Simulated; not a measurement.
# Structure of Fe₇Mo₆

Fe₇Mo₆, trigonal, space group R3m (No. 160); a = 4.695 Å and c = 25.431 Å. The picture shows the structure after relaxing cell and atoms with PBEsol.

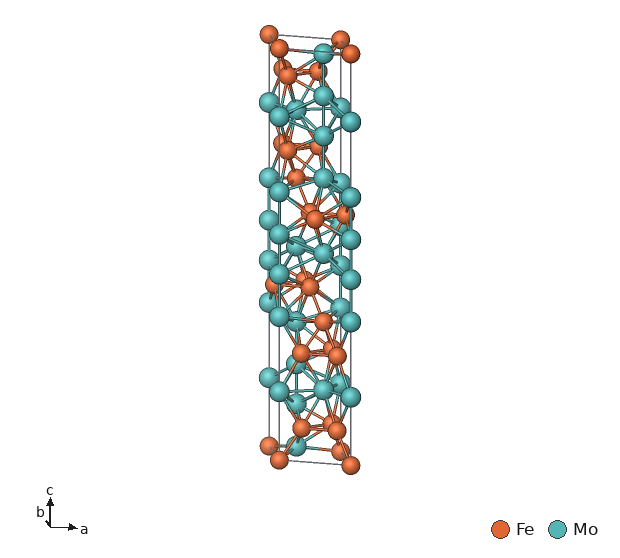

The frame is the conventional cell.

Of the 21 Fe atoms in the cell, 18 have seven Mo and five Fe neighbours, 2.32–2.81 Å away, at the corners of a distorted icosahedron. The other 3 have six Fe and six Mo neighbours, six at 2.35–2.38 Å and six at 2.74 Å, at the corners of a distorted icosahedron. Of the 18 Mo atoms in the cell, 6 have twelve Fe and four Mo neighbours, 2.62–2.82 Å away. 6 have nine Mo and six Fe neighbours, 2.66–2.99 Å away. The other 6 have eight Mo and six Fe neighbours, 2.47–2.99 Å away.

With 3 formula units in a cell of 485.6 Å³ the density is 9.92 g/cm³. The run says nothing on whether this crystal structure is the stable one.

The run (cell relaxation, PBEsol, spin-polarised, Fe7Mo6, 13 atoms, k-mesh 6×6×6, cutoff 420 eV) took 4 min on 8 threads of Arm Neoverse V2, shared host.
